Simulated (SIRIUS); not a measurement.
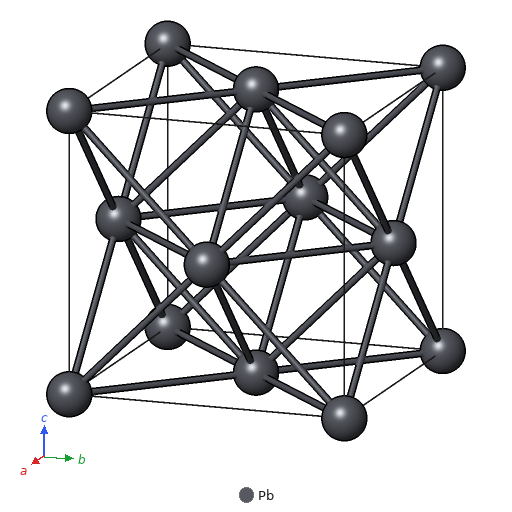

System: Pb, space group Fm-3m (No. 225). The picture shows the conventional cell.

Structure:
```yaml
crystal:
  lattice:
    - [0.00000, 2.47502, 2.47502]
    - [2.47502, 0.00000, 2.47502]
    - [2.47502, 2.47502, 0.00000]
  atoms:
    - { symbol: Pb, position: [0.00000, 0.00000, 0.00000] }
```

Calculation (SIRIUS 7.12.0): all-electron LAPW DFT, no spin polarisation; energies at scaled volumes of the given cell, shape and fractions fixed, counted from the fit's minimum, third-order Birch-Murnaghan fit. Level: PBEsol.

```
         setting                                                             value
          k mesh                                                             9×9×9
     occupations                                                       Fermi–Dirac
  smearing width                                                           0.05 eV
      potentials                                              all electron FP LAPW
program settings  basis apw+lo standard, gk cutoff 3.4 1/bohr, pw cutoff 20 1/bohr
```

Predict the energy against volume. The volume takes the values 28.50, 29.11, 29.72, 30.32, 30.93, 31.54, 32.14 Å³/atom.

A third-order Birch–Murnaghan fit gives V0 = 29.94 Å³/atom, B0 = 48.6 GPa and B′ = 4.4. The energy is 11.44 meV/atom at volume 28.50 Å³/atom and 21.44 meV/atom at 32.14 Å³/atom; the lowest computed point is at volume 29.72 Å³/atom (0.43 meV/atom), and no other minimum shows.

```json
{"volume (Å³/atom)": "28.50", "energy (meV/atom)": "11.44"}
{"volume (Å³/atom)": "29.11", "energy (meV/atom)": "3.72"}
{"volume (Å³/atom)": "29.72", "energy (meV/atom)": "0.43"}
{"volume (Å³/atom)": "30.32", "energy (meV/atom)": "0.51"}
{"volume (Å³/atom)": "30.93", "energy (meV/atom)": "4.51"}
{"volume (Å³/atom)": "31.54", "energy (meV/atom)": "11.97"}
{"volume (Å³/atom)": "32.14", "energy (meV/atom)": "21.44"}
```

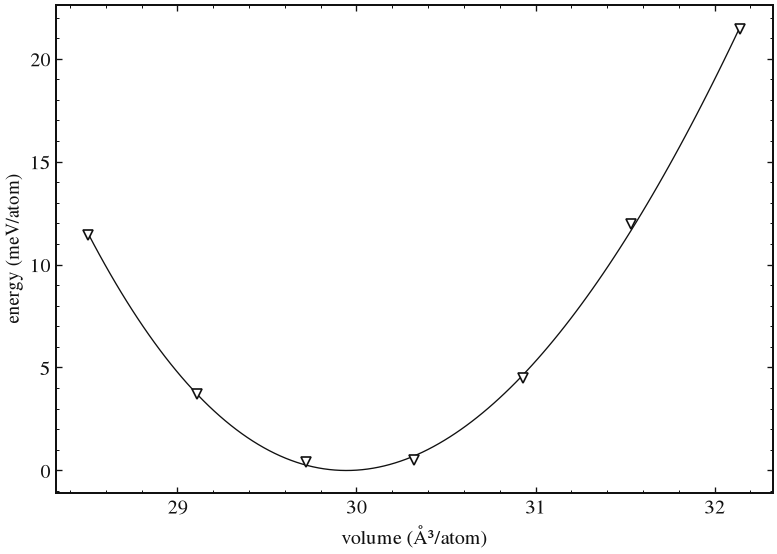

Caveats: spin-orbit coupling left out, heavy elements.

Run time: a run of the PBEsol equation of state behind this took 4.5 min (wall time) on one thread of Arm Neoverse V2. The host was shared, so the time is rough.
